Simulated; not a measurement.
# Hg₂Br₂ seen along its three axes

Hg₂Br₂ in the tetragonal space group I4/mmm; a = 4.462 Å and c = 11.079 Å. This is the relaxed structure, by LDA.

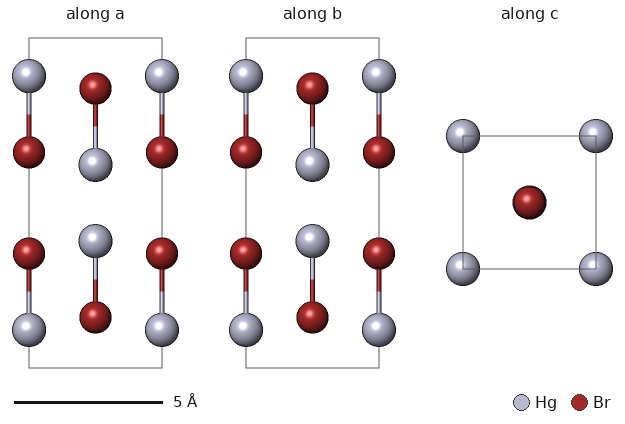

Down c the outline of the cell is a square, 4.46 Å on a side. The other two views show the cell's height c = 11.08 Å.

Atoms that lie behind one another merge in such a view: the 20 balls drawn show at 12 places down a, 12 places down b and 5 places down c.

Measured cost: 2 min on 1 thread of Arm Neoverse N1, shared host (cell relaxation, LDA, HgBr, 4 atoms, k-mesh 8×8×8, cutoff 420 eV).
